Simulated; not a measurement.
# The gap of WO3 (P6/mmm): a ladder of methods and an error budget, part 2 of 2

The study climbs from cheap functionals to G0W0 on WO3 (P6/mmm) and then asks what each convergence step is worth.

Density functionals, hybrids, G0W0, plane waves, PAW. Known limits of the many-body steps: not at the basis limit; no spin-orbit coupling; coarse k mesh.

So far. Step 5 (HSE06+SOC): The gap stands −0.04 eV against HSE06. Step 6 (G0W0, 6×6×6 mesh, 605 empty bands, screening to 130 eV …): The gap on the mesh goes from 0.52 eV to 1.32 eV, a correction of +0.80 eV. Between the two edge states, bare exchange in place of the xc potential would open the gap by 9.55 eV, and correlation takes back 8.76 eV.

## (7) G0W0, 6×6×6 mesh, 1242 empty bands, screening to 210 eV, hard PAW files

Level of this step: G0W0 on LDA, plane waves, PAW.

Another rung: the empty bands reach about as high as the screening cutoff, so the two stay in balance.

Contents of input.yaml:

```yaml
crystal:
  lattice:
    - [7.298, 0.0, 0.0]
    - [-3.649, 6.3202533968, 0.0]
    - [0.0, 0.0, 3.899]
  atoms:
    - { symbol: W, position: [0.5, 0.0, 0.0] }
    - { symbol: W, position: [0.5, 0.5, 0.0] }
    - { symbol: W, position: [0.0, 0.5, 0.0] }
    - { symbol: O, position: [0.5, 0.0, 0.5] }
    - { symbol: O, position: [0.5, 0.5, 0.5] }
    - { symbol: O, position: [0.0, 0.5, 0.5] }
    - { symbol: O, position: [0.212, 0.424, 0.0] }
    - { symbol: O, position: [0.788, 0.212, 0.0] }
    - { symbol: O, position: [0.576, 0.788, 0.0] }
    - { symbol: O, position: [0.788, 0.576, 0.0] }
    - { symbol: O, position: [0.212, 0.788, 0.0] }
    - { symbol: O, position: [0.424, 0.212, 0.0] }
kpoints:
  mp_grid: { grid: [6, 6, 6] }
hamiltonian:
  xc: lda
  pseudopotentials: { kind: paw, source: dft }
scf:
  occupations: { method: fixed }
gw:
  n_empty_bands: 1242
  ecut_chi: 210.0
  qp_bands: [v4, c4]
  qp_kpoints: band_edges
  screening: { model: contour_deformation }
```

Launch:

```
$ dft run input.yaml --threads 16 --pin off --max-ram 82944MiB --backend cuda --events-out ev --progress --plain --runs-dir out --devices 1 --max-vram 78GiB
```

Numbers of over 12 decimals in the logs are rounded to 6 here.

Output:

```text
GPUs: using 1 of 1 available (devices: 1).
[...]
Crystal: 12 atoms, lattice volume = 179.842 Å³
Basis set: ecut = 930 eV, 11599 PW (Γ)
Bands: 83, of which v1, the nominal top of the filled ones, is band 69 counted from 1 (68 counted from 0)
Symmetry: 24 space group operations
[...]
k-points: 28 of 216
[...]
SCF iter   1: F=—  HF=-57878.243855 eV  |F-HF|=—  |Δ(HF+E_count)|=         —  Δρ=9.39e-2  dr2=1.30e1  ethr=3.10e-3  ⟨swp⟩=4.9  Hψ=8677  notcnv=0  defer=309
[...]
SCF iter   6: F=—  HF=-57874.982255 eV  |F-HF|=—  |Δ(HF+E_count)|=   3.39e-4  Δρ=1.31e-3  dr2=3.76e-3  ethr=9.61e-6  ⟨swp⟩=2.0  Hψ=3214  notcnv=0  defer=332
[...]
SCF iter   8: F=—  HF=-57874.984111 eV  |F-HF|=—  |Δ(HF+E_count)|=   6.86e-4  Δρ=1.16e-4  dr2=4.24e-5  ethr=3.72e-7  ⟨swp⟩=2.0  Hψ=3162  notcnv=0  defer=152
[...]
SCF iter  10: F=-57874.984248 eV  HF=-57874.984248 eV  |F-HF|=3.09e-7  |Δ(HF+E_count)|=   8.74e-6  Δρ=6.59e-6  dr2=8.81e-8  ethr=7.25e-11  ⟨swp⟩=11.2  Hψ=11216  notcnv=0
SCF 1 converged in 10 iterations: F = -57874.984248 eV  dr2 = 8.81e-8
[...]
G₀W₀ screening: q 1/28
[... further progress lines ...]
SCF converged after 10 iterations
[...]
18    73      9.1902   -17.1453    -4.7657   -22.4935  0.6953     9.7855     9.7727  root
    19    66      4.9113   -25.1384     4.4611   -20.3901  0.6608     4.6207     4.6241  root
    19    67      5.7041   -25.9112     4.4500   -21.1769  0.6708     5.4172     5.4199  root
    19    68      5.8791   -26.0878     4.4470   -21.3600  0.6722     5.5958     5.5983  root
    19    69      5.8936   -26.1118     4.4486   -21.3834  0.6719     5.6112     5.6137  root
    19    70      8.5561   -17.2249    -4.4056   -22.2504  0.7240     9.1869     9.1758  root
    19    71      8.9730   -17.1321    -4.7787   -22.5542  0.7165     9.6303     9.6165  root
    19    72      9.7689   -17.3128    -5.0838   -22.9836  0.6804    10.3682    10.3559  root
    19    73      9.8201   -17.3542    -5.1463   -23.0890  0.6790    10.4211    10.4086  root
    20    66      4.7393   -24.9933     4.5643   -20.1534  0.6499     4.4600     4.4636  root
    20    67      4.8673   -25.3652     4.3992   -20.6923  0.6576     4.5903     4.5937  root
    20    68      4.9922   -25.6227     4.3777   -20.9336  0.6727     4.6774     4.6808  root
    20    69      5.2078   -25.8328     4.3743   -21.1606  0.6728     4.9067     4.9098  root
    20    70      6.9350   -16.3153    -4.0131   -20.8786  0.7473     7.4917     7.4851  root
    20    71      7.7219   -16.7665    -4.0923   -21.4153  0.7306     8.2864     8.2784  root
    20    72      8.4790   -16.6908    -4.4508   -21.7543  0.7286     9.1021     9.0917  root
    20    73      8.5778   -16.9429    -4.4635   -21.9849  0.7126     9.1679     9.1563  root
    22    66      5.3246   -25.5696     4.4601   -20.8253  0.6654     5.0373     5.0404  root
    22    67      5.3532   -25.6317     4.4412   -20.9067  0.6669     5.0664     5.0693  root
    22    68      5.5542   -25.7675     4.4725   -21.0116  0.6678     5.2679     5.2708  root
    22    69      5.6378   -25.7899     4.4827   -21.0231  0.6683     5.3510     5.3538  root
    22    70      8.5124   -16.7586    -4.4892   -21.8650  0.7274     9.1404     9.1295  root
    22    71      9.1476   -17.0717    -4.7299   -22.3826  0.6966     9.7410     9.7286  root
    22    72      9.3803   -16.6882    -5.0159   -22.2947  0.6958     9.9849     9.9707  root
[...]
27    66      5.1217   -25.3901     4.4274   -20.6784  0.6646     4.8343     4.8374  root
    27    67      5.6516   -25.8376     4.4571   -21.0954  0.6696     5.3637     5.3665  root
    27    68      5.7412   -25.9629     4.4414   -21.2394  0.6711     5.4565     5.4592  root
    27    69      5.7412   -25.9629     4.4414   -21.2394  0.6711     5.4565     5.4592  root
    27    70      8.4361   -16.4589    -4.5562   -21.6361  0.7310     9.0676     9.0571  root
    27    71      9.9355   -16.9328    -5.2996   -22.8207  0.6802    10.5373    10.5237  root
    27    72      9.9355   -16.9328    -5.2996   -22.8207  0.6802    10.5373    10.5237  root
    27    73      9.9634   -16.9459    -5.4590   -23.0383  0.6877    10.6148    10.5969  root
```

Wall time 15 min (1 × NVIDIA GB200 (shared by 2 runs) with 16 threads of Arm Neoverse V2, shared host); peak memory 17 GiB; 32 min of CPU time.

This step gave:

```yaml
bands_summed: 1311
rpa_eps_infinity_on_this_mesh_eigenvalues: 7.298, 7.298, 10.91
plane_waves_in_the_screening_matrix: 1275
q_points_in_the_mesh: 216
g0w0_gap_on_the_mesh: 1.374 eV
k_of_the_valence_top: 0, 0, -0.5
k_of_the_conduction_bottom: 0, 0, 0
starting_gap_on_the_mesh: 0.5204 eV
z_at_the_valence_top: 0.6724
z_at_the_conduction_bottom: 0.7590
least_direct_g0w0_gap_on_the_computed_points: 2.262 eV
```

Against the run with 6×6×6 mesh, 605 empty bands, screening to 130 eV, hard PAW files, the gap moves by +0.06 eV.

Limits: finite bands, cutoff and mesh; no spin-orbit coupling; coarse k mesh. v1 is the top filled band, c1 the lowest empty one. The levels before and after the correction (eV, zero at the valence-band top of each column):

|  | conduction bottom | valence top |
| --- | --- | --- |
| Kohn-Sham | 0.52 | 0.00 |
| G0W0 | 1.37 | 0.00 |

|  | level | occupation | energy (eV) |
| --- | --- | --- | --- |
| Kohn-Sham | Γ v3 | 2 | -0.931 |
| Kohn-Sham | Γ v2-v1 | 2 | -0.886 |
| Kohn-Sham | Γ c1 | 0 | 0.520 |
| Kohn-Sham | Γ c2-c3 | 0 | 0.641 |
| Kohn-Sham | (0 0 -0.5) v3 | 2 | -0.076 |
| Kohn-Sham | (0 0 -0.5) v2-v1 | 2 | 0.000 |
| Kohn-Sham | (0 0 -0.5) c1-c2 | 0 | 2.427 |
| Kohn-Sham | (0 0 -0.5) c3 | 0 | 3.746 |
| G0W0 | Γ v3 | 2 | -0.925 |
| G0W0 | Γ v2-v1 | 2 | -0.888 |
| G0W0 | Γ c1 | 0 | 1.374 |
| G0W0 | Γ c2-c3 | 0 | 1.505 |
| G0W0 | (0 0 -0.5) v3 | 2 | -0.082 |
| G0W0 | (0 0 -0.5) v2-v1 | 2 | 0.000 |
| G0W0 | (0 0 -0.5) c1-c2 | 0 | 3.348 |
| G0W0 | (0 0 -0.5) c3 | 0 | 4.611 |

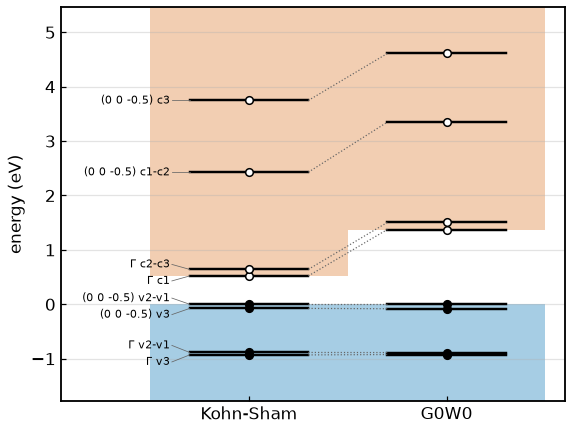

Levels before and after the correction. Shaded: valence and conduction bands. Filled marks are occupied levels, open marks empty ones.

How the two edges are built up, in eV (the quasiparticle level is the starting level plus Σx plus Σc less Vxc):

| run | edge | start | Σx | Σc | Vxc | Z | QP |
| --- | --- | --- | --- | --- | --- | --- | --- |
| 674 bands | valence top | 5.96 | -26.18 | 4.69 | -21.45 | 0.68 | 5.92 |
| 674 bands | conduction bottom | 6.48 | -15.60 | -4.07 | -20.43 | 0.76 | 7.24 |
| 1311 bands | valence top | 5.96 | -26.18 | 4.45 | -21.45 | 0.67 | 5.68 |
| 1311 bands | conduction bottom | 6.48 | -15.60 | -4.25 | -20.43 | 0.76 | 7.05 |

## (8) The ladder

Times are wall times on 1 × NVIDIA GB200 (shared by 2 runs) with 16 threads of Arm Neoverse V2, shared host, good to a factor of about two. G0W0 rows are gaps on the mesh, lowered by the amount that the mesh misses the start's edges, a rough step that assumes the same correction there.

| level | gap (eV) | least direct gap (eV) | time |
| --- | --- | --- | --- |
| LDA | 0.51 | 1.40 | 1.6 s |
| LDA+SOC | 0.47 | 1.33 | 2.1 s |
| HSE06 | 1.65 | 2.57 | 7.8 s |
| HSE06+SOC | 1.61 | 2.49 | 21 s |
| G0W0@LDA (605 empty bands, hard PAW) | 1.32 | - | 4 min |
| G0W0@LDA (1242 empty bands, hard PAW) | 1.37 | - | 15 min |

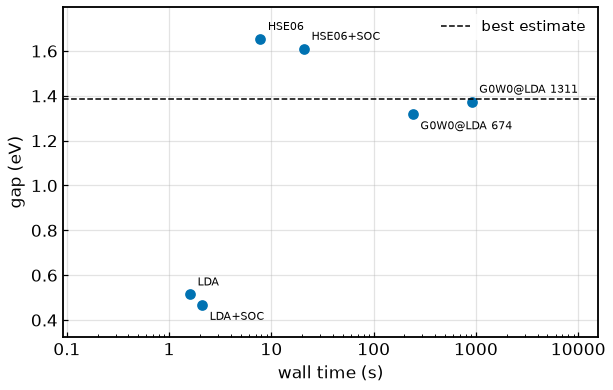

Result against wall time.

## (9) Adding up the best estimate

| term | eV | running total (eV) |
| --- | --- | --- |
| G0W0 on the mesh, top rung | 1.374 | 1.374 |
| to the limit, by a line in one over the bands through the two top rungs | +0.060 | 1.434 |
| spin-orbit change, from LDA | −0.048 | 1.387 |

## (10) Results

```json
{
  "LDA gap": "0.51 eV, indirect",
  "HSE06": "1.65 eV",
  "G0W0, top rung on the mesh": "1.37 eV",
  "best estimate, G0W0@LDA with spin-orbit change": "1.39 eV",
  "GW settings of the top rung": "6×6×6 mesh, 1242 empty bands, screening to 210 eV, hard PAW files",
  "known limits": "one-shot GW, static lattice; one k mesh, untested; coarse k mesh"
}
```

The best estimate for G0W0@LDA is 1.39 eV, indirect by LDA+SOC, against 0.47 eV at the start (both with spin-orbit coupling). The limit rests on the two highest rungs, unchecked by another pair. Among the functionals HSE06 comes nearest: +0.22 eV from the estimate without its spin-orbit term (1.43 eV). All runs took 20 min, 97 % of it in G0W0. The 6×6×6 mesh is coarse for this cell (its supercell is 23 Å along the shortest edge). The RPA ε∞ on it, from the LDA start, is 7.30 and 10.91; such meshes misread the long-range screening, most where the gap is narrow.

[Paths, hosts, dates, memory and timing lines, banners, echoed tables and standing remarks are left out of the program output.]

[Logs are printed without paths, hosts, clocks, repeated set-up lines and the standing remarks that a program may print on its own settings, such as how far it seeks lower states.]

[Runs of the session that timed out or met a known fault of the program may be left out.]

[Cells called generated may have been cut or substituted from an entry of the Crystallography Open Database or the Materials Project.]

[Hosts, paths, dates, database ids (printed as entryN), source tags and the programs' standing remarks are cut or masked in the printed files.]
